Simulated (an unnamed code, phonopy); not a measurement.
## CdS (Greenockite): pressure against volume, fitted and tested on a withheld row

The database entry behind the starting cell differs from later determinations by our own check (about 0.35 % long), so it need not match the best structure at ambient conditions.

System: CdS (Greenockite), 2 Cd and 2 S in the cell, space group P6_3mc. From the study “CdS (Greenockite, P6_3mc): phonons against volume”.

Method: DFT LDA, scalar-relativistic, plane waves, PAW (unnamed code). Settings shared by all rows: cutoff 420 eV. The log warns that the k-mesh is coarse for the response calculation and asks for a check on a denser one.

Computed values, one withheld:

```csv
volume (Å³/atom),pressure (GPa)
23.133,2.216
23.491,1.063
23.849,0.002
24.207,?
24.564,-1.870
25.041,-2.955
```

Q: What pressure should the row at volume = 24.207 Å³/atom hold? Fit a suitable law to the other rows.

**Law.** The bulk modulus is B = −dP/d ln V, and it changes with volume, so the pressure is fitted as a parabola in u = ln(V/24.207). In symbols, P = c0 + c1 u + c2 u², with pressure in GPa.

**Fit.** Least squares on 5 rows gives c0 = -0.97618, c1 = -63.4723 and c2 = 150.547.

```csv
volume (Å³/atom),u,computed,fit,computed − fit
23.133,-0.045382,2.216,2.2144,0.0016
23.491,-0.030024,1.063,1.0653,-0.0023
23.849,-0.0149,0.002,0.0030,-0.0010
24.564,0.01464,-1.870,-1.8732,0.0032
25.041,0.033873,-2.955,-2.9534,-0.0016
```

At V = 24.207, where u = 0, the slope gives B = −dP/d ln V = 63.5 GPa. The fit crosses zero pressure at u = -0.0149, V = 23.85 Å³/atom.

**Prediction.** At volume = 24.207 Å³/atom, u = 0, so the law predicts -0.9762 GPa. The computed value is -0.973 GPa, 0.0032 above the prediction (0.3 % of it). The row lies between fitted rows, so this is an interpolation. The miss is 1.5 times the rms residual of the fit, 0.0021.

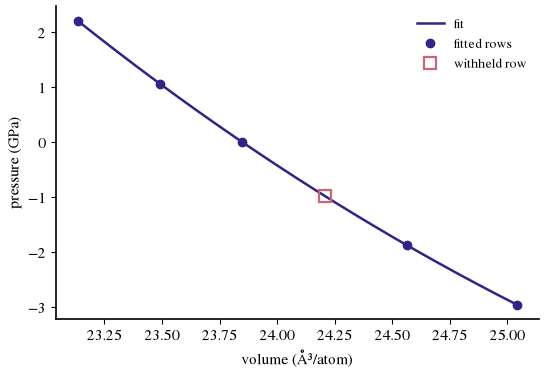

The rows, the fitted law and the withheld row.

Wall times in the study that this comes from, which may hold more runs than are used here (unnamed code, LDA, CdS, 4 atoms, cutoff 420 eV), all on 4 threads of Intel Xeon Platinum 8375C at 2.90GHz (Ice Lake), shared host:

| run | k-mesh | q-mesh | runs | wall time |
| --- | --- | --- | --- | --- |
| SCF | 6×6×4 | – | 1 | 2.3 s |
| cell relaxation | 9×9×4 | – | 7 | 3.9 to 8 s each |
| DFPT phonons | 9×9×4 | 3×3×2 | 6 | 5.6 to 6.4 min each |

[Logs are printed without paths, hosts, clocks, repeated set-up lines and the standing remarks that a program may print on its own settings, such as how far it seeks lower states.]

[Hosts, paths, dates, database ids (printed as entryN), source tags and the programs' standing remarks are cut or masked in the printed files.]

[A step with changed settings may run another functional than the one named; its input shows which.]
